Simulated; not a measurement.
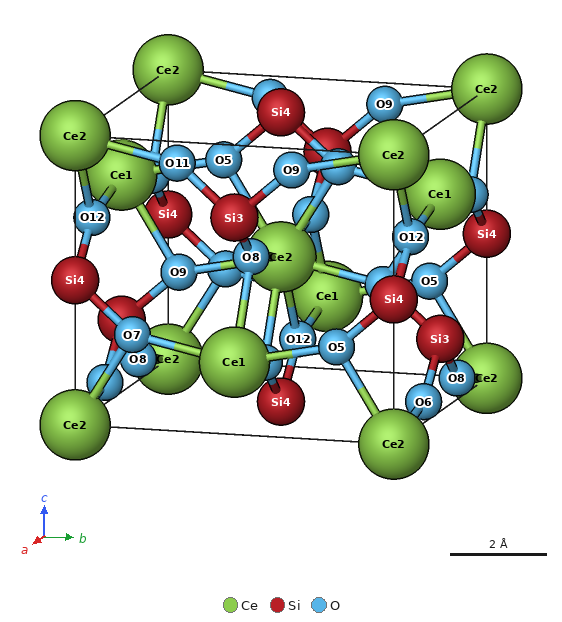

*The structure as given in the input (ball-and-stick view of the cell 2 times as large as that of the calculation, set on its symmetry axes, seen slightly off an axis; atoms are numbered from 1 in the order of the input).*

# Field-gradient calculation, with input and output: CeSiO4

System: CeSiO4 (12 atoms in the cell).
Method: DFT, PBE, plane waves, PAW, no spin polarisation.

The structure derives from an entry of the Crystallography Open Database. Figures and captions count atoms from 1; the log counts them from 0 in places.

The input
```yaml
crystal:
  lattice:
    - [-3.4782, 3.4782, 3.09765]
    - [3.4782, -3.4782, 3.09765]
    - [3.4782, 3.4782, -3.09765]
  atoms:
    - { symbol: Ce, position: [0.75, 0.25, 0.5] }
    - { symbol: Ce, position: [0.0, 0.0, 0.0] }
    - { symbol: Si, position: [0.25, 0.75, 0.5] }
    - { symbol: Si, position: [0.5, 0.5, 0.0] }
    - { symbol: O, position: [0.1441, 0.3239, 0.8202] }
    - { symbol: O, position: [0.0739, 0.7537, 0.6798] }
    - { symbol: O, position: [0.5037, 0.3239, 0.1798] }
    - { symbol: O, position: [0.0739, 0.3941, 0.3202] }
    - { symbol: O, position: [0.6059, 0.9261, 0.6798] }
    - { symbol: O, position: [0.6761, 0.8559, 0.1798] }
    - { symbol: O, position: [0.2463, 0.9261, 0.3202] }
    - { symbol: O, position: [0.6761, 0.4963, 0.8202] }
kpoints:
  mp_grid: { grid: [5, 5, 5] }
scf:
  occupations: { method: fermi_dirac, width: 0.02 }
  n_extra_bands: 1
hamiltonian:
  xc: pbe
  pseudopotentials: { kind: paw, frozen_core: stored }
output:
  forces: true
  stress: true
  populations: true
  efg: { quadrupole_moments_barn: { O: -0.02558 } }
```

Hardware: 1 thread of Intel Xeon (Granite Rapids), 64 GiB of memory available, shared host.

Command:
```bash
dft run input.yaml --threads 1 --pin off --max-ram 3072MiB --backend cpu --events-out ev --progress --plain --runs-dir out
```

What the program printed
```
Ce: projections on atomic orbitals take those of the free atom [Kr 4d10] 4f1 5s2 5p6 5d1 6s2, of charge +0.00 (hamiltonian.pseudopotentials.projection_atoms); the dataset's partial waves leave at most 1.4e-5 of an orbital's norm unspanned inside its sphere
scf.n_extra_bands = 1 over 40 filled bands (N_el = 80.0): the run solves 41 bands
Ce: output.efg is read without spin–orbit coupling, which moves field gradients at and beside such atoms by some per cent and up to a factor of two; PAW files take it under magnetization.noncollinear and magnetization.spin_orbit
Engine: dft, x86_64-unknown-linux-gnu
Pseudopotentials: kind: paw
Pseudopotential: Ce, paw, valence charge 12, recommended cutoff 420 eV (normal), Ce.paw
Pseudopotential: Si, paw, valence charge 4, recommended cutoff 420 eV (normal), Si.paw
Pseudopotential: O, paw, valence charge 6, recommended cutoff 420 eV (normal), O.paw
Functional definition: PBE
  parameter kappa = 0.804
  parameter beta = 0.06672455060314922
  exchange = pbe_x(kappa = kappa, mu = beta*pi^2/3)
  correlation = pbe_c(beta = beta)
Crystal: 12 atoms, lattice volume = 149.900 Å³
Basis set: ecut = 420 eV, 2943 PW (Γ), exchange–correlation on 80×80×80 points (8 copies of the dense FFT grid, shifted against one another)
Bands: 41, of which v1, the nominal top of the filled ones, is band 40 counted from 1 (39 counted from 0)
Symmetry: 16 space group operations
Space group: I41/amd (ITA 141), of the structure as read, at distance tolerance 5.3e-5 Å
k-points: 18 of 125
Non-local potential: Ce, projectors of the file, l = 0: 3, l = 1: 2, l = 2: 2, l = 3: 3
Non-local potential: Si, projectors of the file, l = 0: 2, l = 1: 2, l = 2: 2
Non-local potential: O, projectors of the file, l = 0: 2, l = 1: 2, l = 2: 1
PAW form: soft (Blöchl's): semilocal exchange-correlation on the pseudo side does not see the compensation charge
PAW one-centre angular grid: Ce, 590 points (default); XC on 64 Gauss nodes
PAW one-centre angular grid: Si, 110 points (default); XC on 64 Gauss nodes
PAW one-centre angular grid: O, 110 points (default); XC on 64 Gauss nodes
Initial density: superposition of atomic densities (neutral atoms: chi_scale 0, normalization atom), corrected by the library's trained network
Initial wavefunctions: pseudopotential atomic-orbital guess
Functional: x = pbe(κ = 0.804, μ = 0.2195149727645171), c = pbe(β = 0.06672455060314922)
SCF iter   1: F=—  HF=-18979.198352 eV  |F-HF|=—  |Δ(HF+E_count)|=         —  Δρ=4.35e-3  dr2=6.46e-3  ethr=1.77e-3  ⟨swp⟩=5.1  Hψ=3389  notcnv=0
preconditioner: auto → Resta (q_TF=auto, 2.457 Å⁻¹)  ε∞=9.0  [insulator: Δε(μ)=1.780 eV  Ē_g=9.346 eV  σ=0.020 eV  W_gap=1.00  n_scr=42 (ndim 8)  ℏωp=26.4 eV  f_vac=0.029  D(μ)=0.00/eV (n_scr^D=0)  ε∞_Penn≈9.0]
SCF iter   2: F=—  HF=-18979.202575 eV  |F-HF|=—  |Δ(HF+E_count)|=   4.22e-3  Δρ=2.43e-3  dr2=2.15e-3  ethr=8.08e-6  ⟨swp⟩=2.9  Hψ=1725  notcnv=0
SCF iter   3: F=—  HF=-18979.207086 eV  |F-HF|=—  |Δ(HF+E_count)|=   4.51e-3  Δρ=1.03e-3  dr2=1.60e-3  ethr=2.69e-6  ⟨swp⟩=3.0  Hψ=1498  notcnv=0
SCF iter   4: F=—  HF=-18979.206876 eV  |F-HF|=—  |Δ(HF+E_count)|=   2.09e-4  Δρ=3.10e-4  dr2=1.00e-4  ethr=2.00e-6  ⟨swp⟩=2.0  Hψ=1090  notcnv=0
SCF iter   5: F=—  HF=-18979.206895 eV  |F-HF|=—  |Δ(HF+E_count)|=   1.85e-5  Δρ=1.23e-4  dr2=1.48e-5  ethr=1.25e-7  ⟨swp⟩=2.1  Hψ=1438  notcnv=0
SCF iter   6: F=—  HF=-18979.207058 eV  |F-HF|=—  |Δ(HF+E_count)|=   1.63e-4  Δρ=3.47e-5  dr2=1.28e-6  ethr=1.84e-8  ⟨swp⟩=2.0  Hψ=1417  notcnv=0
SCF iter   7: F=-18979.207060 eV  HF=-18979.207060 eV  |F-HF|=1.46e-8  |Δ(HF+E_count)|=   1.82e-6  Δρ=7.59e-6  dr2=9.83e-8  ethr=1.25e-10  ⟨swp⟩=3.9  Hψ=3741  notcnv=0
SCF 1 converged in 7 iterations: F = -18979.207060 eV  dr2 = 9.83e-8
  greatest PAW one-centre occupation: 0.990 electrons in one spin orbital (limit 2), on the Ce atom at site 1 (counted from 0), in its partial waves of l = 0
```

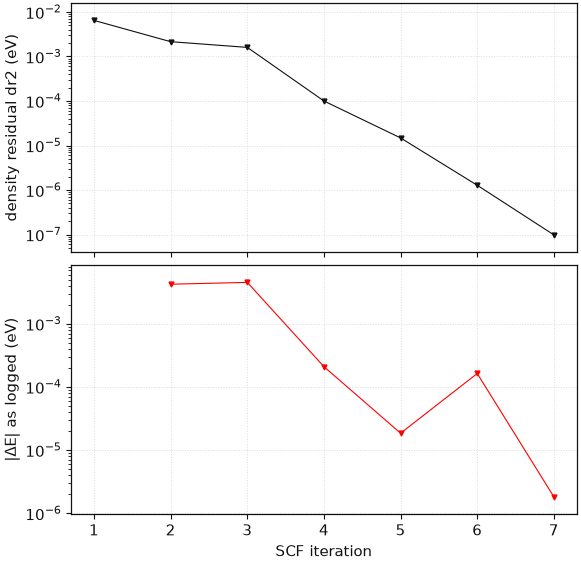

*Convergence of the self-consistent field: density residual dr2 and size of the energy change against the SCF iteration.*

The residual falls at every step.

```
SCF converged after 7 iterations
Free energy (F): -18979.207060 eV
Harris-Foulkes:  -18979.207060 eV  (|F-HF|=1.46e-8)
Internal energy: -18979.207060 eV  (E = F + TS)
E sigma→0 (E₀):  -18979.207060 eV
Fermi energy:    8.457200 eV
--- Per-component energies (eV) ---
  E_band       = -94.371779
  E_kinetic    = 2289.992437
  E_local      = -3843.367709  (includes V_loc(G=0)·N_el)
  E_nonlocal   = 293.422170
  E_hartree    = 1372.438856
  E_xc         = -1172.184994
  E_vxc        = -1374.312111  (∫ρ·V_xc dr)
  E_paw        = -13229.282304  (= ΣΔE_a)
  E_vpaw       = -205.010205  (= ΣTr[D̂ρ^β])
  E_aug_tail   = 0.019854  (compensation charges beyond the density's cutoff)
  E_ewald      = -4690.245371
  E_smearing   = -0.000000  (= −TS)
  E_closure    = -0.000000  (closes the sum)
  Σ components = -18979.207060   (vs F -18979.207060, Δ=0.00e0)
--- Forces (eV/Å), atoms counted from 1 ---
  atom   1  Ce     0.00000000    -0.00000000     0.00000000
  atom   2  Ce     0.00000000    -0.00000000     0.00000000
  atom   3  Si    -0.00000000    -0.00000000     0.00000000
  atom   4  Si     0.00000000    -0.00000000     0.00000000
  atom   5  O      0.00000000     0.57335109     0.94231511
  atom   6  O     -0.57335109     0.00000000     0.94231511
  atom   7  O      0.00000000    -0.57335109     0.94231511
  atom   8  O      0.57335109    -0.00000000     0.94231511
  atom   9  O      0.00000000    -0.57335109    -0.94231511
  atom  10  O     -0.57335109     0.00000000    -0.94231511
  atom  11  O      0.00000000     0.57335109    -0.94231511
  atom  12  O      0.57335109    -0.00000000    -0.94231511
  max |Σ_I F_I| component: 6.66e-16 eV/Å
--- Stress (GPa, compression-positive) ---
        5.984071      -0.000000       0.000000
       -0.000000       5.984071       0.000000
        0.000000       0.000000       5.936112
  P = ⅓ Tr σ = 5.9681 GPa (59.681 kbar)
--- PAW observables at the nuclei: V_zz in 10²¹ V/m², potentials from the cell's mean, atoms counted from 1 ---
  atom   1  Ce V_zz =    -3.403162   η = 0.0000   by run symmetry: allowed
            electrostatic potential = -10130.768103 V   contact ρ = none
  atom   2  Ce V_zz =    -3.403162   η = 0.0000   by run symmetry: allowed
            electrostatic potential = -10130.768103 V   contact ρ = none
  atom   3  Si V_zz =    -2.159886   η = 0.0000   by run symmetry: allowed
            electrostatic potential = -1360.738855 V   contact ρ = none
  atom   4  Si V_zz =    -2.159886   η = 0.0000   by run symmetry: allowed
            electrostatic potential = -1360.738855 V   contact ρ = none
  atom   5  O  V_zz =    +4.890161   η = 0.3413   by run symmetry: allowed   C_q = -3.0247 MHz
            electrostatic potential = -625.130840 V   contact ρ = none
  atom   6  O  V_zz =    +4.890161   η = 0.3413   by run symmetry: allowed   C_q = -3.0247 MHz
            electrostatic potential = -625.130840 V   contact ρ = none
  atom   7  O  V_zz =    +4.890161   η = 0.3413   by run symmetry: allowed   C_q = -3.0247 MHz
            electrostatic potential = -625.130840 V   contact ρ = none
  atom   8  O  V_zz =    +4.890161   η = 0.3413   by run symmetry: allowed   C_q = -3.0247 MHz
            electrostatic potential = -625.130840 V   contact ρ = none
  atom   9  O  V_zz =    +4.890161   η = 0.3413   by run symmetry: allowed   C_q = -3.0247 MHz
            electrostatic potential = -625.130840 V   contact ρ = none
  atom  10  O  V_zz =    +4.890161   η = 0.3413   by run symmetry: allowed   C_q = -3.0247 MHz
            electrostatic potential = -625.130840 V   contact ρ = none
  atom  11  O  V_zz =    +4.890161   η = 0.3413   by run symmetry: allowed   C_q = -3.0247 MHz
            electrostatic potential = -625.130840 V   contact ρ = none
  atom  12  O  V_zz =    +4.890161   η = 0.3413   by run symmetry: allowed   C_q = -3.0247 MHz
            electrostatic potential = -625.130840 V   contact ρ = none
--- Band table (eV; the first three rows and the last of 18) ---
  k-point 0: bands = ["-24.9077", "-24.7541", "-10.7729", "-10.6249", "-10.6249", "-10.6057", "-10.3114", "-10.2074", "-9.3885", "-9.3885", "-7.1269", "-7.1269", "-7.0623", "-5.9123", "-5.9123", "-5.8434", "1.0654", "2.0850", "2.5468", "3.2362", "3.2362", "3.3409", "4.2182", "4.4652", "4.6863", "4.6863", "4.8234", "5.7635", "5.7635", "6.0451", "6.0875", "6.0875", "6.6886", "6.6886", "6.8301", "6.8736", "7.0729", "7.3269", "7.3269", "7.4640", "9.3747"]
  k-point 1: bands = ["-24.8931", "-24.7689", "-10.9231", "-10.8319", "-10.7488", "-10.4539", "-10.2977", "-9.9591", "-9.1834", "-9.1644", "-7.6125", "-7.2340", "-6.5153", "-6.3126", "-6.1516", "-5.7026", "1.3819", "2.2800", "2.8016", "3.0219", "3.1767", "3.9498", "4.4001", "4.4320", "4.4807", "4.6778", "4.7509", "5.4943", "5.5804", "5.9809", "6.0337", "6.3392", "6.6419", "6.6514", "6.7314", "6.8087", "7.0213", "7.0849", "7.0880", "7.3326", "9.3967"]
  k-point 2: bands = ["-24.8550", "-24.8075", "-10.9736", "-10.9417", "-10.9353", "-10.7731", "-9.7758", "-9.4289", "-9.2525", "-9.0585", "-7.5385", "-7.2114", "-6.9344", "-6.7157", "-6.0592", "-5.7772", "2.0843", "2.5245", "3.1831", "3.2819", "3.3593", "3.8433", "3.9555", "4.3881", "4.6289", "4.7464", "5.0015", "5.2578", "5.5983", "5.7501", "5.9404", "6.4996", "6.5652", "6.5655", "6.5681", "6.5771", "6.6992", "6.7843", "6.8514", "7.0491", "9.4296"]
  k-point 17: bands = ["-24.8382", "-24.8235", "-10.9777", "-10.7002", "-10.6956", "-10.4858", "-10.2910", "-10.2524", "-9.3273", "-9.1111", "-7.2830", "-7.0701", "-6.5503", "-6.2127", "-6.0483", "-5.9361", "1.3188", "1.4370", "3.2468", "3.3568", "3.4160", "3.6373", "4.2603", "4.5239", "4.5937", "4.7508", "5.5887", "5.7198", "5.8824", "6.1281", "6.1843", "6.2478", "6.2653", "6.2922", "6.4571", "6.4716", "6.5792", "6.6241", "7.1141", "7.4169", "9.3992"]
--- Löwdin populations: 12 sites ---
  site symbol       q [e]
     0     Ce     10.9898
     1     Ce     10.9898
     2     Si      2.3385
     3     Si      2.3385
     4      O      6.5993
     5      O      6.5993
     6      O      6.5993
     7      O      6.5993
     8      O      6.5993
     9      O      6.5993
    10      O      6.5993
    11      O      6.5993
  spilling = 0.006867 (of n_electrons = 80.000000)
```

File populations.tsv
```
# site	symbol	l	j	q
# orbitals = lowdin
# n_electrons = 80.000000
# spilling = 0.006867
# projection_atom_Ce: [Kr 4d10] 4f1 5s2 5p6 5d1 6s2
0	Ce	0_5S	-	1.920926
0	Ce	0_6S	-	0.324819
0	Ce	1_5P	-	5.960231
0	Ce	2_5D	-	1.859498
0	Ce	3_4F	-	0.924364
1	Ce	0_5S	-	1.920926
1	Ce	0_6S	-	0.324819
1	Ce	1_5P	-	5.960231
1	Ce	2_5D	-	1.859498
1	Ce	3_4F	-	0.924364
2	Si	0_3S	-	0.738039
2	Si	1_3P	-	1.600437
3	Si	0_3S	-	0.738039
3	Si	1_3P	-	1.600437
4	O	0_2S	-	1.655497
4	O	1_2P	-	4.943757
5	O	0_2S	-	1.655497
5	O	1_2P	-	4.943757
6	O	0_2S	-	1.655497
6	O	1_2P	-	4.943757
7	O	0_2S	-	1.655497
7	O	1_2P	-	4.943757
8	O	0_2S	-	1.655497
8	O	1_2P	-	4.943757
9	O	0_2S	-	1.655497
9	O	1_2P	-	4.943757
10	O	0_2S	-	1.655497
10	O	1_2P	-	4.943757
11	O	0_2S	-	1.655497
11	O	1_2P	-	4.943757
```

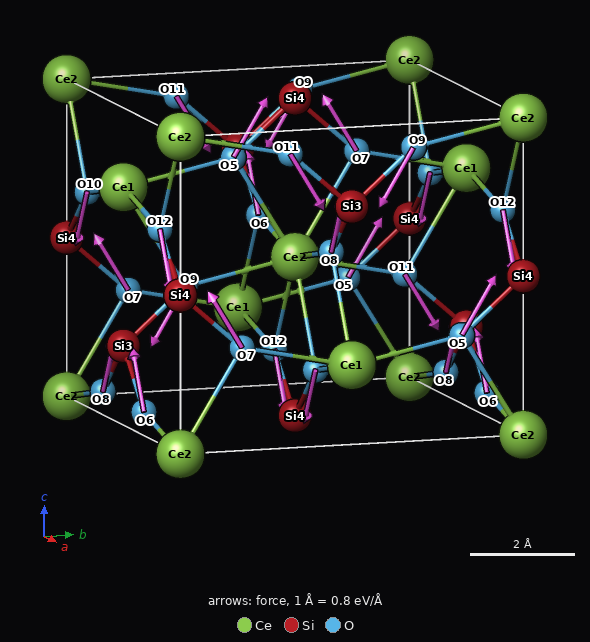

*Forces on the atoms as pink arrows (ball-and-stick view of the cell 2 times as large as that of the calculation, set on its symmetry axes, seen slightly off an axis; atoms are numbered from 1 in the order of the input).*

The largest act on all 8 O atoms (1.10 eV/Å). The geometry is not a stationary point of this energy.

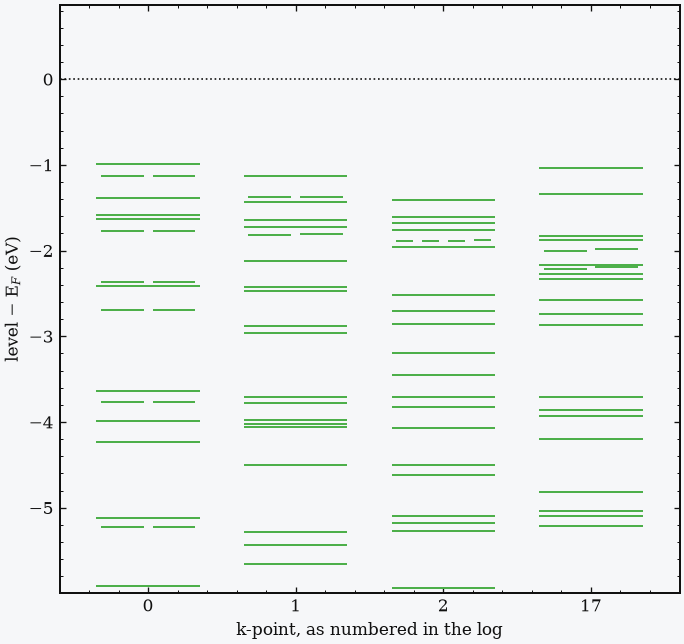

*Kohn–Sham levels near the Fermi level (dotted) at the few k-points that the log prints; levels within 0.02 eV of each other stand side by side.*

Among these points the highest filled and lowest empty levels are 1.91 eV apart; the gap on the full mesh, 1.78 eV, has an edge at a point that isn't printed.

Key numbers

```csv
quantity,value
outcome,converged
space group (tolerance 0.01 Å),I4₁/amd (141)
electrons treated,80
free energy,−18979.2071 eV
Fermi energy,8.457 eV
gap on the k-point mesh,1.78 eV
pressure,5.97 GPa
field gradient V_zz (10²¹ V/m²),"Ce −3.40, Ce −3.40, Si −2.16, Si −2.16, O 4.89, O 4.89, O 4.89, O 4.89 (the first 8 of 12 sites)"
"largest force (length of the vector), held atoms and coordinates included",1.103 eV/Å
wall time,5.9 s
peak memory,0.5 GiB
```

Notes

Settings chosen away from the usual ones: scf.n_extra_bands = 1. Warnings of the run: the field gradients leave out spin–orbit coupling. The cell is under a pressure of 6.0 GPa at this level, so it is not at its equilibrium volume.
